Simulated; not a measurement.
**BePd: single-point calculation**

- system: BePd (Pm-3m, 2 atoms in the cell)
- method: DFT, PBEsol, plane waves, PAW, no spin polarisation

The structure derives from an entry of the Crystallography Open Database.

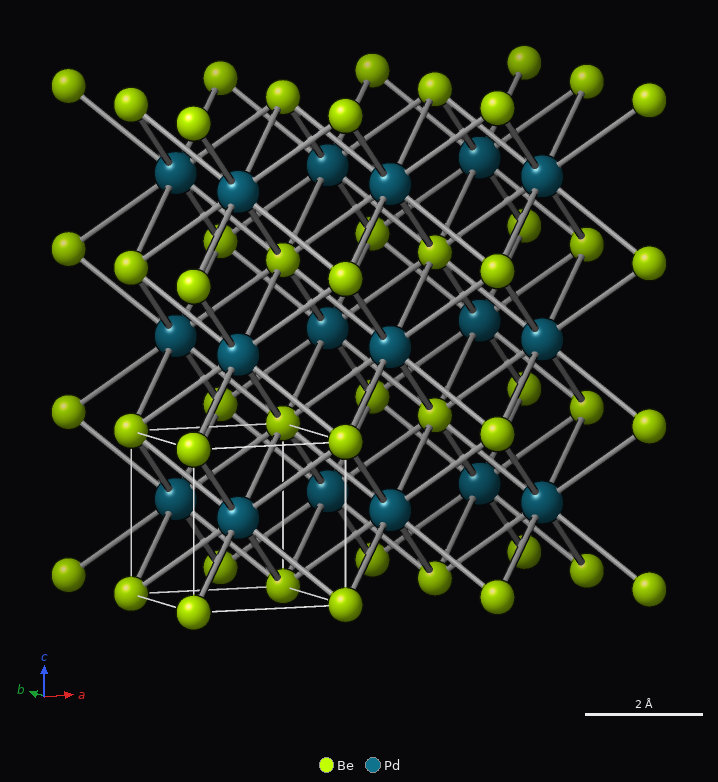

*The input geometry (ball-and-stick view of the cell of the calculation, repeated 3 × 2 × 3, seen slightly off an axis). An atom can appear more than once, as a periodic image.*

Near neighbours in the periodic cell (some may lie outside the picture): Be has 8 Pd at 2.44 Å; Pd has 8 Be at 2.44 Å.

### Input
```yaml
crystal:
  lattice:
    - [2.8130007668, 0.0, 0.0]
    - [0.0, 2.8130007668, 0.0]
    - [0.0, 0.0, 2.8130007668]
  atoms:
    - { symbol: Be, position: [0.0, 0.0, 0.0] }
    - { symbol: Pd, position: [0.5, 0.5, 0.5] }
  symmetry: { detect: false }
basis:
  ecutwfc: 420
  ecutrho_ratio: 4
kpoints:
  mp_grid: { grid: [12, 12, 12] }
hamiltonian:
  xc: pbesol
scf:
  occupations: { method: gaussian, width: 0.05 }
output:
  forces: true
  stress: true
  write_density: true
  write_potential: true
  elf: true
  volumetric_format: npy
```

Launch command:
```bash
dft run input.yaml --threads 4 --pin off --max-ram 9216MiB --backend cpu --events-out ev --progress --plain --runs-dir out
```

### What the program printed
```
Engine: dft, aarch64-unknown-linux-gnu
Pseudopotentials: kind: paw
Pseudopotential: Be, paw, valence charge 2, recommended cutoff 420 eV (normal), Be.paw
Pseudopotential: Pd, paw, valence charge 18, recommended cutoff 420 eV (normal), Pd.paw
Functional definition: PBEsol
  exchange = pbesol_x
  correlation = pbesol_c
Crystal: 2 atoms, lattice volume = 22.259 Å³
Basis set: ecut = 420 eV, 461 PW (Γ), exchange–correlation on 40×40×40 points (8 copies of the dense FFT grid, shifted against one another)
Bands: 14, of which v1, the nominal top of the filled ones, is band 10 counted from 1 (9 counted from 0)
Symmetry: 1 space group operations
k-points: 868 of 1728 (time reversal used)
Non-local potential: Be, projectors of the file, l = 0: 2, l = 1: 2, l = 2: 1
Non-local potential: Pd, projectors of the file, l = 0: 2, l = 1: 2, l = 2: 2, l = 3: 1
PAW form: soft (Blöchl's): semilocal exchange-correlation on the pseudo side does not see the compensation charge
PAW frozen core: Be, regenerated for the run's functional, and the local potential with it (the file was generated under x = pbe(κ = 0.804, μ = 0.2195149727645171), c = pbe(β = 0.06672455060314922))
PAW frozen core: Pd, regenerated for the run's functional, and the local potential with it (the file was generated under x = pbe(κ = 0.804, μ = 0.2195149727645171), c = pbe(β = 0.06672455060314922))
PAW one-centre angular grid: Be, 110 points (default); XC on 64 Gauss nodes
PAW one-centre angular grid: Pd, 590 points (default); XC on 64 Gauss nodes
Initial density: superposition of atomic densities (neutral atoms: chi_scale 0, normalization atom), corrected by the library's trained network
Initial wavefunctions: pseudopotential atomic-orbital guess
Functional: x = pbesol(κ = 0.804, μ = 0.12345679012345678), c = pbesol(β = 0.046)
SCF iter   1: F=—  HF=-6998.243475 eV  |F-HF|=—  |Δ(HF+E_count)|=         —  Δρ=8.63e-3  dr2=1.67e-2  ethr=1.77e-3  ⟨swp⟩=5.4  Hψ=69073  notcnv=0
preconditioner: auto → none  [metal: Δε(μ)=0.005 eV  Ē_g=10.781 eV  σ=0.050 eV  W_gap=0.06  n_scr=6 (ndim 8)  ℏωp=27.3 eV  f_vac=0.000  D(μ)=1.78/eV (n_scr^D=18)  sad-step TF]
SCF iter   2: F=—  HF=-6998.240704 eV  |F-HF|=—  |Δ(HF+E_count)|=   2.77e-3  Δρ=4.60e-3  dr2=5.05e-3  ethr=8.36e-5  ⟨swp⟩=1.1  Hψ=19145  notcnv=0
SCF iter   3: F=—  HF=-6998.239634 eV  |F-HF|=—  |Δ(HF+E_count)|=   1.07e-3  Δρ=3.00e-4  dr2=1.15e-5  ethr=2.53e-5  ⟨swp⟩=2.4  Hψ=16800  notcnv=0
SCF iter   4: F=—  HF=-6998.239611 eV  |F-HF|=—  |Δ(HF+E_count)|=   2.24e-5  Δρ=3.91e-5  dr2=8.66e-8  ethr=5.77e-8  ⟨swp⟩=2.7  Hψ=20533  notcnv=0
iter 5 did not close the SCF: its close was put off for the readings that it lacked (scf_convergence_deferred on its scf_iter line)
SCF iter   5: F=-6998.239612 eV  HF=-6998.239612 eV  |F-HF|=1.29e-10  |Δ(HF+E_count)|=   6.42e-8  Δρ=2.55e-6  dr2=5.12e-10  ethr=4.33e-10  ⟨swp⟩=2.0  Hψ=18261  notcnv=0
SCF iter   6: F=-6998.239612 eV  HF=-6998.239612 eV  |F-HF|=1.55e-11  |Δ(HF+E_count)|=  2.23e-10  Δρ=3.99e-7  dr2=2.16e-11  ethr=2.56e-12  ⟨swp⟩=3.9  Hψ=56341  notcnv=0
SCF 1 converged in 6 iterations: F = -6998.239612 eV  dr2 = 2.16e-11
  greatest PAW one-centre occupation: 0.999 electrons in one spin orbital (limit 2), on the Pd atom at site 1 (counted from 0), in its partial waves of l = 0
SCF converged after 6 iterations
Free energy (F): -6998.239612 eV
Harris-Foulkes:  -6998.239612 eV  (|F-HF|=1.55e-11)
Internal energy: -6998.237835 eV  (E = F + TS)
E sigma→0 (E₀):  -6998.238723 eV
Entropy (-TS):   -0.001777 eV (-0.888 meV/atom)
Fermi energy:    16.813535 eV
--- Per-component energies (eV) ---
  E_band       = -191.710079
  E_kinetic    = 533.966136
  E_local      = -2206.038822  (includes V_loc(G=0)·N_el)
  E_nonlocal   = 222.014912
  E_hartree    = 911.009794
  E_xc         = -188.239015
  E_vxc        = -233.275791  (∫ρ·V_xc dr)
  E_paw        = -3741.541053  (= ΣΔE_a)
  E_vpaw       = -330.396262  (= ΣTr[D̂ρ^β])
  E_aug_tail   = 0.000233  (compensation charges beyond the density's cutoff)
  E_ewald      = -2529.722074
  E_core_change = 0.312055  (= ΣΔE_core)
  E_smearing   = -0.001777  (= −TS)
  E_closure    = 0.000000  (closes the sum)
  Σ components = -6998.239612   (vs F -6998.239612, Δ=0.00e0)
--- Forces (eV/Å), atoms counted from 1 ---
  atom   1  Be    -0.00000016    -0.00000103    -0.00000090
  atom   2  Pd    -0.00000040    -0.00000271    -0.00000241
  max |Σ_I F_I| component: 3.74e-6 eV/Å
--- Stress (GPa, compression-positive) ---
       -2.836546       0.000001      -0.000004
        0.000001      -2.836626       0.000001
       -0.000004       0.000001      -2.836615
  P = ⅓ Tr σ = -2.8366 GPa (-28.366 kbar)
--- Band table (eV; the first three rows and the last of 868) ---
  k-point 0: bands = ["-68.5262", "-34.1858", "-34.1858", "-34.1858", "7.1112", "11.2084", "11.2084", "14.4892", "14.4892", "14.4892", "22.1732", "22.1732", "22.1732", "31.0579"]
  k-point 1: bands = ["-68.5252", "-34.1979", "-34.1847", "-34.1847", "7.2452", "11.2389", "11.2777", "14.3562", "14.3562", "14.4986", "21.6627", "22.4284", "22.4284", "30.8292"]
  k-point 2: bands = ["-68.5227", "-34.2311", "-34.1819", "-34.1819", "7.6296", "11.3236", "11.4698", "14.0221", "14.0221", "14.5243", "20.4776", "23.1286", "23.1286", "30.2362"]
  k-point 867: bands = ["-68.4847", "-34.3272", "-34.3272", "-34.3272", "10.4125", "10.4125", "10.4126", "15.6044", "15.6044", "21.5461", "22.3706", "22.3706", "22.3706", "23.5529"]
```

### File rho_z.tsv
```
# z_ang	rho[e/angstrom^3]
# format = dft-planar-average/11
# lattice	2.813000767	0.000000000	0.000000000
# lattice	0.000000000	2.813000767	0.000000000
# lattice	0.000000000	0.000000000	2.813000767
# sites	2
# site	4	0.000000000	0.000000000	0.000000000
# site	46	1.406500383	1.406500383	1.406500383
0.000000	2.169653e-1
0.140650	2.242384e-1
0.281300	2.475149e-1
0.421950	2.938259e-1
0.562600	3.823854e-1
0.703250	5.658151e-1
0.843900	8.975826e-1
0.984550	1.342267e0
1.125200	1.772977e0
1.265850	2.066378e0
1.406500	2.167164e0
1.547150	2.066378e0
1.687800	1.772977e0
1.828450	1.342267e0
1.969101	8.975826e-1
2.109751	5.658151e-1
2.250401	3.823854e-1
2.391051	2.938259e-1
2.531701	2.475149e-1
2.672351	2.242384e-1
```

### File v_z.tsv
```
# z_ang	v_es[eV]	v_tot[eV]
# format = dft-planar-average/11
# xc	pbesol
# density_cutoff_ev	1680
# datasets	Be=:simpson_from_first_knot:soft:shift=-187476	Pd=:simpson_from_first_knot:soft:shift=-946360
# lattice	2.813000767	0.000000000	0.000000000
# lattice	0.000000000	2.813000767	0.000000000
# lattice	0.000000000	0.000000000	2.813000767
# sites	2
# site	4	0.000000000	0.000000000	0.000000000
# site	46	1.406500383	1.406500383	1.406500383
0.000000	9.689696e0	-8.979995e-1
0.140650	9.992222e0	-5.859124e-1
0.281300	1.072204e1	1.396166e-1
0.421950	1.141638e1	6.433257e-1
0.562600	1.133652e1	-1.281246e-2
0.703250	1.003744e1	-2.123398e0
0.843900	7.853776e0	-5.142949e0
0.984550	5.416209e0	-8.337603e0
1.125200	3.092530e0	-1.123472e1
1.265850	1.327960e0	-1.335570e1
1.406500	6.602471e-1	-1.413960e1
1.547150	1.327959e0	-1.335570e1
1.687800	3.092528e0	-1.123472e1
1.828450	5.416207e0	-8.337605e0
1.969101	7.853773e0	-5.142951e0
2.109751	1.003744e1	-2.123400e0
2.250401	1.133651e1	-1.281421e-2
2.391051	1.141638e1	6.433243e-1
2.531701	1.072204e1	1.396156e-1
2.672351	9.992221e0	-5.859130e-1
```

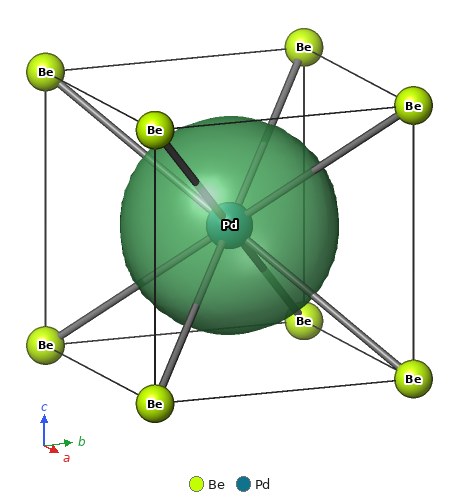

*Isosurface of the valence pseudo-density at 0.5 e/Å³ (green), seen slightly off an axis. Sticks mark near contacts. The outline is the cell set on symmetry axes.*

At this value the density breaks into separate islands; it holds about 80 % of the electrons treated as valence (semicore included). It is pinched off along the Be–Pd (2.44 Å) contacts. On the grid the lowest density along these lines, outside the cores, is 0.25 e/Å³ (Be–Pd, 2.44 Å). In a PAW calculation such maps are meaningful between the atoms, not at the nuclei.

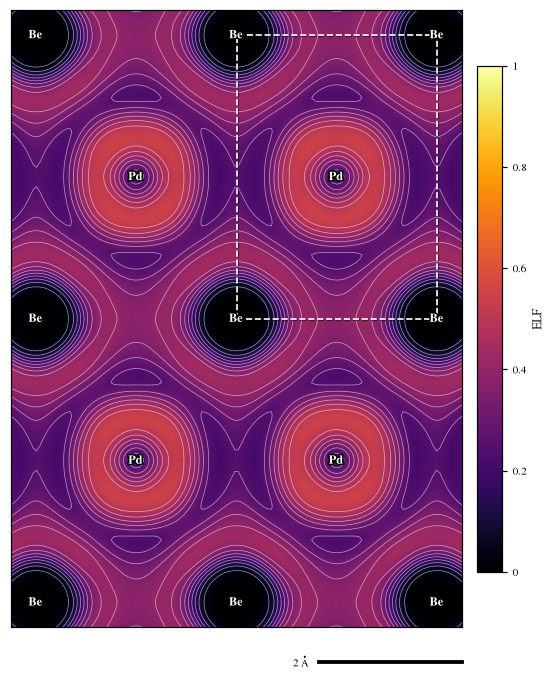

*Electron localisation function on the (110) plane of the conventional cell.*

Be–Pd (2.44 Å): the ELF is about 0.30 at the midpoint; no localised pair between them. The strong features right at Pd lie inside the PAW spheres (semicore, d or f shells) and say nothing about bonding.

### Summary

```json
{"quantity": "outcome", "value": "converged"}
{"quantity": "space group (tolerance 0.01 Å)", "value": "Pm-3m (221)"}
{"quantity": "electrons treated", "value": "20"}
{"quantity": "free energy", "value": "−6998.2396 eV"}
{"quantity": "Fermi energy", "value": "16.814 eV"}
{"quantity": "pressure", "value": "−2.84 GPa"}
{"quantity": "largest force (length of the vector)", "value": "under 0.001 eV/Å"}
{"quantity": "hardware", "value": "4 threads of Arm Neoverse V1, 24 GiB of memory available, shared host"}
{"quantity": "wall time", "value": "9.9 s (CPU time 36 s)"}
{"quantity": "peak memory", "value": "0.59 GiB"}
```

### Notes

Settings chosen away from the usual ones: crystal.symmetry = {"detect": false}.
